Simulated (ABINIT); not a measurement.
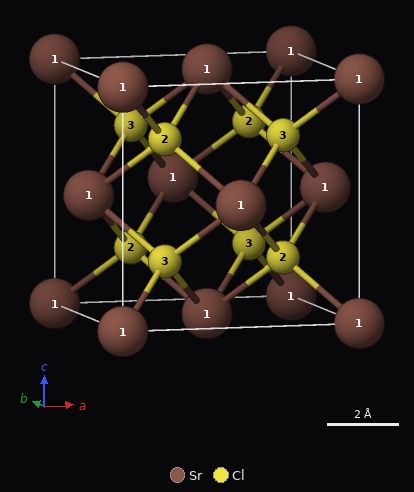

Figure 1. The input geometry (ball-and-stick view of the cell 4 times as large as that of the calculation, set on its symmetry axes, seen slightly off an axis; atoms are numbered from 1 in the order of the input).

Run report: SrCl2, effective mass calculation (part 1 of 2)

SrCl2 (3 atoms in the cell), computed with Kohn-Sham DFT of a periodic cell, PBEsol, PseudoDojo NC SR PBEsol v0.4.1 standard, no spin polarisation (ABINIT 10.8.3).

The structure derives from an entry of the Crystallography Open Database.

### The input
```
# Datasets
ndtset 3

# Pseudopotentials
pp_dirpath "./"
pseudos "Sr.upf, Cl.upf"

# Structure
acell 9.3225327521 9.3225327521 9.3225327521
rprim
     0.0000000000     0.7071067812     0.7071067812
     0.7071067812     0.0000000000     0.7071067812
     0.7071067812     0.7071067812     0.0000000000
ntypat 2
znucl 38 17
natom 3
typat 1 2 2
xred
            0.0            0.0            0.0
            3/4            3/4            3/4
            1/4            1/4            1/4

# Plane-wave basis
ecut 28.0

# Exchange and correlation
ixc -116133

# Bands and occupations
occopt 1

# SCF cycle
nstep 80
diemac 6.0

# Output
iomode 3
prteig 0
prtebands 0

# Dataset 1: ground state
kptopt1 1
ngkpt1 5 5 5
nshiftk1 1
shiftk1 0.0 0.0 0.0
nband1 12
tolvrs1 1.0e-14
prtden1 1
prtwf1 0

# Datasets 2 and 3: the band edges
kptopt2 0
nkpt2 2
kpt2
  -0.4000000000 0.4000000000 0.0
  0.0 0.0 0.0
istwfk2 2*1
nband2 18
getden2 1
kptopt3 0
nkpt3 2
kpt3
  -0.4000000000 0.4000000000 0.0
  0.0 0.0 0.0
istwfk3 2*1
nband3 18
getden3 1

# Dataset 2: bands at fixed density
iscf2 -2
nbdbuf2 2
tolwfr2 1.0e-20
nstep2 200

# Dataset 3: effective masses
iscf3 -3
getwfk3 2
rfelfd3 2
rfdir3 1 1 1
nqpt3 1
qpt3 0.0 0.0 0.0
tolwfr3 1.0e-20
nbdbuf3 2
nstep3 200
efmas3 1
efmas_bands3 12 12 13 13
efmas_calc_dirs3 1
efmas_n_dirs3 5
efmas_dirs3
  1 0 0
  0 1 0
  0 0 1
  1 1 0
  1 1 1
efmas_ntheta3 100
prtwf3 0
prtden3 0
prtpot3 0
```

Machine: 1 thread of Arm Neoverse V2, 24 GiB of memory available, shared host.

Launched with:
```bash
abinit run.abi > log 2>&1
```

### The program's output
```
.Version 10.8.3 of ABINIT
 DATASET    1 : space group Fm -3 m (#225); Bravais cF (face-center cubic)
================================================================================
 Values of the parameters that define the memory need for DATASET  1.
     intxc =       0    ionmov =       0      iscf =       7    lmnmax =       6
     lnmax =       6     mgfft =      48  mpssoang =       3    mqgrid =    3001
     natom =       3  nloc_mem =       1    nspden =       1   nspinor =       1
    nsppol =       1      nsym =      48    n1xccc =    2501    ntypat =       2
    occopt =       1   xclevel =       2
       mpw =        4079          nfft =      110592          nkpt =          10
================================================================================
================================================================================

 DATASET    2 : space group Fm -3 m (#225); Bravais cF (face-center cubic)
================================================================================
 Values of the parameters that define the memory need for DATASET  2.
     intxc =       0    ionmov =       0      iscf =      -2    lmnmax =       6
     lnmax =       6     mgfft =      48  mpssoang =       3    mqgrid =    3001
     natom =       3  nloc_mem =       1    nspden =       1   nspinor =       1
    nsppol =       1      nsym =      48    n1xccc =    2501    ntypat =       2
    occopt =       1   xclevel =       2
       mpw =        4079          nfft =      110592          nkpt =           2
================================================================================
================================================================================

 DATASET    3 : space group Fm -3 m (#225); Bravais cF (face-center cubic)
================================================================================
 Values of the parameters that define the memory need for DATASET  3 (RF).
     intxc =       0      iscf =      -3    lmnmax =      18     lnmax =       6
     mgfft =      48  mpssoang =       3    mqgrid =    3001     natom =       3
  nloc_mem =       1    nspden =       1   nspinor =       1    nsppol =       1
      nsym =      48    n1xccc =    2501    ntypat =       2    occopt =       1
   xclevel =       2
      nfft =      110592          nkpt =           2
================================================================================
================================================================================

--------------------------------------------------------------------------------
------------- Echo of variables that govern the present computation ------------
--------------------------------------------------------------------------------
 -outvars: echo values of preprocessed input variables --------
            acell      9.3225327521E+00  9.3225327521E+00  9.3225327521E+00 Bohr
              amu      8.76200000E+01  3.54527000E+01
           diemac      6.00000000E+00
             ecut      2.80000000E+01 Hartree
           getden1          0
           getden2          1
           getden3          1
           getwfk1          0
           getwfk2          0
           getwfk3          2
             iscf1          7
             iscf2         -2
             iscf3         -3
              ixc     -116133
           jdtset        1    2    3
           kptopt1          1
           kptopt2          0
           kptopt3          0
         kptrlatt        5    0    0      0    5    0      0    0    5
          kptrlen1     4.66126638E+01
          kptrlen2     3.00000000E+01
          kptrlen3     3.00000000E+01
            natom           3
            nband1         12
            nband2         18
            nband3         18
           nbdbuf1          0
           nbdbuf2          2
           nbdbuf3          2
           ndtset           3
            ngfft          48      48      48
             nkpt1         10
             nkpt2          2
             nkpt3          2
             nqpt1          0
             nqpt2          0
             nqpt3          1
            nstep1         80
            nstep2        200
            nstep3        200
             nsym          48
           ntypat           2
        optdriver1          0
        optdriver2          0
        optdriver3          1
           prtden1          1
           prtden2          1
           prtden3          0
        prtebands           0
           prteig           0
            prtwf1          0
            prtwf2          1
            prtwf3          0
           rfelfd1          0
           rfelfd2          0
           rfelfd3          2
            rprim      0.0000000000E+00  7.0710678120E-01  7.0710678120E-01
                       7.0710678120E-01  0.0000000000E+00  7.0710678120E-01
                       7.0710678120E-01  7.0710678120E-01  0.0000000000E+00
           shiftk1     0.00000000E+00  0.00000000E+00  0.00000000E+00
           shiftk2     5.00000000E-01  5.00000000E-01  5.00000000E-01
           shiftk3     5.00000000E-01  5.00000000E-01  5.00000000E-01
          spgroup         225
           tolvrs1     1.00000000E-14
           tolvrs2     0.00000000E+00
           tolvrs3     0.00000000E+00
           tolwfr1     0.00000000E+00
           tolwfr2     1.00000000E-20
           tolwfr3     1.00000000E-20
            typat      1  2  2
           useylm1          0
           useylm2          0
           useylm3          1
           xangst      0.0000000000E+00  0.0000000000E+00  0.0000000000E+00
                       5.2325249966E+00  5.2325249966E+00  5.2325249966E+00
                       1.7441749989E+00  1.7441749989E+00  1.7441749989E+00
            xcart      0.0000000000E+00  0.0000000000E+00  0.0000000000E+00
                       9.8880391905E+00  9.8880391905E+00  9.8880391905E+00
                       3.2960130635E+00  3.2960130635E+00  3.2960130635E+00
             xred      0.0000000000E+00  0.0000000000E+00  0.0000000000E+00
                       7.5000000000E-01  7.5000000000E-01  7.5000000000E-01
                       2.5000000000E-01  2.5000000000E-01  2.5000000000E-01
            znucl       38.00000   17.00000

================================================================================

 chkinp: Checking input parameters for consistency, jdtset=   1.

 chkinp: Checking input parameters for consistency, jdtset=   2.

 chkinp: Checking input parameters for consistency, jdtset=   3.

================================================================================
== DATASET  1 ==================================================================

--- !DatasetInfo
iteration_state: {dtset: 1, }
dimensions: {natom: 3, nkpt: 10, mband: 12, nsppol: 1, nspinor: 1, nspden: 1, mpw: 4079, }
cutoff_energies: {ecut:  28.0, pawecutdg:  -1.0, }
electrons: {nelect:   2.40000000E+01, charge:   0.00000000E+00, occopt:   1.00000000E+00, tsmear:   1.00000000E-02, }
meta: {optdriver: 0, ionmov: 0, optcell: 0, iscf: 7, paral_kgb: 0, }
...

 Real(R)+Recip(G) space primitive vectors, cartesian coordinates (Bohr,Bohr^-1):
 R(1)=  0.0000000  6.5920261  6.5920261  G(1)= -0.0758492  0.0758492  0.0758492
 R(2)=  6.5920261  0.0000000  6.5920261  G(2)=  0.0758492 -0.0758492  0.0758492
 R(3)=  6.5920261  6.5920261  0.0000000  G(3)=  0.0758492  0.0758492 -0.0758492
 Unit cell volume ucvol=  5.7291047E+02 bohr^3
 Angles (23,13,12)=  6.00000000E+01  6.00000000E+01  6.00000000E+01 degrees

 getcut: wavevector=  0.0000  0.0000  0.0000  ngfft=  48  48  48
         ecut(hartree)=     28.000   => boxcut(ratio)=   2.16154

--- Pseudopotential description ------------------------------------------------
- pspini: atom type   1  psp file is ./Sr.upf
  38.00000  10.00000  180301                  znucl, zion, pspdat
12 -116133 2 -1 1834                          pspcod,pspxc,lmax,lloc,mmax
     nproj     2     2     2

- pspini: atom type   2  psp file is ./Cl.upf
  17.00000   7.00000  180301                  znucl, zion, pspdat
12 -116133 2 -1 1028                          pspcod,pspxc,lmax,lloc,mmax
     nproj     2     2     2

   7.28998052E+02                                ecore*ucvol(ha*bohr**3)
--------------------------------------------------------------------------------

================================================================================

--- !BeginCycle
iteration_state: {dtset: 1, }
solver: {iscf: 7, nstep: 80, nline: 4, wfoptalg: 0, }
tolerances: {tolvrs: 1.00E-14, }
...

     iter   Etot(hartree)      deltaE(h)  residm     vres2
 ETOT  1  -67.168152449611    -6.717E+01 3.672E-02 7.520E+01
 ETOT  2  -67.190213488672    -2.206E-02 1.598E-05 1.764E+01
 ETOT  3  -67.193284449806    -3.071E-03 3.025E-05 3.605E-01
 ETOT  4  -67.193301472928    -1.702E-05 7.113E-07 3.189E-02
 ETOT  5  -67.193302022680    -5.498E-07 1.225E-09 1.884E-03
 ETOT  6  -67.193302086675    -6.400E-08 1.968E-10 3.128E-05
 ETOT  7  -67.193302088167    -1.491E-09 5.919E-12 5.977E-07
 ETOT  8  -67.193302088209    -4.285E-11 2.021E-12 9.170E-09
 ETOT  9  -67.193302088211    -1.222E-12 3.204E-14 3.911E-11
 ETOT 10  -67.193302088210     4.547E-13 9.388E-18 7.133E-13
 ETOT 11  -67.193302088212    -1.478E-12 5.487E-19 1.796E-14
 ETOT 12  -67.193302088209     2.430E-12 5.714E-20 5.763E-16

 At SCF step   12       vres2   =  5.76E-16 < tolvrs=  1.00E-14 =>converged.

 Cartesian components of stress tensor (hartree/bohr^3)
  sigma(1 1)=  4.36757520E-05  sigma(3 2)=  0.00000000E+00
  sigma(2 2)=  4.36757520E-05  sigma(3 1)=  0.00000000E+00
  sigma(3 3)=  4.36757520E-05  sigma(2 1)=  0.00000000E+00

--- !ResultsGS
iteration_state: {dtset: 1, }
comment   : Summary of ground state results
lattice_vectors:
- [  0.0000000,   6.5920261,   6.5920261, ]
- [  6.5920261,   0.0000000,   6.5920261, ]
- [  6.5920261,   6.5920261,   0.0000000, ]
lattice_lengths: [   9.32253,    9.32253,    9.32253, ]
lattice_angles: [ 60.000,  60.000,  60.000, ] # degrees, (23, 13, 12)
lattice_volume:   5.7291047E+02
convergence: {deltae:  2.430E-12, res2:  5.763E-16, residm:  5.714E-20, diffor: null, }
etotal    :  -6.71933021E+01
entropy   :   0.00000000E+00
fermie    :   5.72454997E-02
cartesian_stress_tensor: # hartree/bohr^3
- [  4.36757520E-05,   0.00000000E+00,   0.00000000E+00, ]
- [  0.00000000E+00,   4.36757520E-05,   0.00000000E+00, ]
- [  0.00000000E+00,   0.00000000E+00,   4.36757520E-05, ]
pressure_GPa:  -1.2850E+00
xred      :
- [  0.0000E+00,   0.0000E+00,   0.0000E+00, Sr]
- [  7.5000E-01,   7.5000E-01,   7.5000E-01, Cl]
- [  2.5000E-01,   2.5000E-01,   2.5000E-01, Cl]
cartesian_forces: # hartree/bohr
- [ -3.40391706E-30,   1.02117512E-29,   3.40391706E-30, ]
- [  3.23372121E-29,   1.53176268E-29,  -2.21254609E-29, ]
- [ -2.89332950E-29,  -2.55293779E-29,   1.87215438E-29, ]
force_length_stats: {min:   1.12895157E-29, max:   4.28880042E-29, mean:   3.20824119E-29, }
...

 Integrated electronic density in atomic spheres:
 ------------------------------------------------
 Atom  Sphere_radius  Integrated_density
    1        2.00000          6.73322406
    2        2.00000          5.09997550
    3        2.00000          5.09997550
================================================================================

 ----iterations are completed or convergence reached----

 Mean square residual over all n,k,spin=   10.724E-21; max=  57.144E-21
 reduced coordinates (array xred) for    3 atoms
       0.000000000000      0.000000000000      0.000000000000
       0.750000000000      0.750000000000      0.750000000000
       0.250000000000      0.250000000000      0.250000000000
 rms dE/dt=  1.7668E-28; max dE/dt=  4.0390E-28; dE/dt below (all hartree)
    1       0.000000000000      0.000000000000      0.000000000000
    2       0.000000000000     -0.000000000000     -0.000000000000
    3       0.000000000000      0.000000000000      0.000000000000

 cartesian coordinates (angstrom) at end:
    1      0.00000000000000     0.00000000000000     0.00000000000000
    2      5.23252499655394     5.23252499655394     5.23252499655394
    3      1.74417499885131     1.74417499885131     1.74417499885131

 cartesian forces (hartree/bohr) at end:
    1     -0.00000000000000     0.00000000000000     0.00000000000000
    2      0.00000000000000     0.00000000000000    -0.00000000000000
    3     -0.00000000000000    -0.00000000000000     0.00000000000000
 frms,max,avg= 2.0376171E-29 3.2337212E-29   0.000E+00  0.000E+00  0.000E+00 h/b

 cartesian forces (eV/Angstrom) at end:
    1     -0.00000000000000     0.00000000000000     0.00000000000000
    2      0.00000000000000     0.00000000000000    -0.00000000000000
    3     -0.00000000000000    -0.00000000000000     0.00000000000000
 frms,max,avg= 1.0477848E-27 1.6628463E-27   0.000E+00  0.000E+00  0.000E+00 e/A
 length scales=  9.322532752100  9.322532752100  9.322532752100 bohr
              =  4.933271876961  4.933271876961  4.933271876961 angstroms
 Fermi (or HOMO) energy (hartree) =   0.05725   Average Vxc (hartree)=  -0.31829
 Eigenvalues (hartree) for nkpt=  10  k points:
 kpt#   1, nband= 12, wtk=  0.00800, kpt=  0.0000  0.0000  0.0000 (reduced coord)
  -1.14409   -0.48302   -0.48302   -0.48302   -0.42849   -0.39672   -0.01947   -0.01947
  -0.01947    0.04735    0.04735    0.04735
 prteigrs : prtvol=0 or 1, do not print more k-points.

--- !EnergyTerms
iteration_state     : {dtset: 1, }
comment             : Components of total free energy in Hartree
kinetic             :  2.03118005683476E+01
hartree             :  1.16217529820878E+01
xc                  : -1.72523684193144E+01
Ewald energy        : -4.69938438171505E+01
psp_core            :  1.27244673693465E+00
local_psp           : -4.57606440291859E+01
non_local_psp       :  9.60755389007140E+00
total_energy        : -6.71933020882092E+01
total_energy_eV     : -1.82842289626514E+03
band_energy         : -6.69241096817626E+00
...

 Cartesian components of stress tensor (hartree/bohr^3)
  sigma(1 1)=  4.36757520E-05  sigma(3 2)=  0.00000000E+00
  sigma(2 2)=  4.36757520E-05  sigma(3 1)=  0.00000000E+00
  sigma(3 3)=  4.36757520E-05  sigma(2 1)=  0.00000000E+00

-Cartesian components of stress tensor (GPa)         [Pressure= -1.2850E+00 GPa]
- sigma(1 1)=  1.28498499E+00  sigma(3 2)=  0.00000000E+00
- sigma(2 2)=  1.28498499E+00  sigma(3 1)=  0.00000000E+00
- sigma(3 3)=  1.28498499E+00  sigma(2 1)=  0.00000000E+00

================================================================================
== DATASET  2 ==================================================================

--- !DatasetInfo
iteration_state: {dtset: 2, }
dimensions: {natom: 3, nkpt: 2, mband: 18, nsppol: 1, nspinor: 1, nspden: 1, mpw: 4079, }
cutoff_energies: {ecut:  28.0, pawecutdg:  -1.0, }
electrons: {nelect:   2.40000000E+01, charge:   0.00000000E+00, occopt:   1.00000000E+00, tsmear:   1.00000000E-02, }
meta: {optdriver: 0, ionmov: 0, optcell: 0, iscf: -2, paral_kgb: 0, }
...

 mkfilename : getden/=0, take file _DEN from output of DATASET   1.
```

Run time: the ABINIT run behind this (3 atoms in its input) needed 85 s (wall time) on one thread of Arm Neoverse V2. The machine was shared with other jobs, which can slow a run.
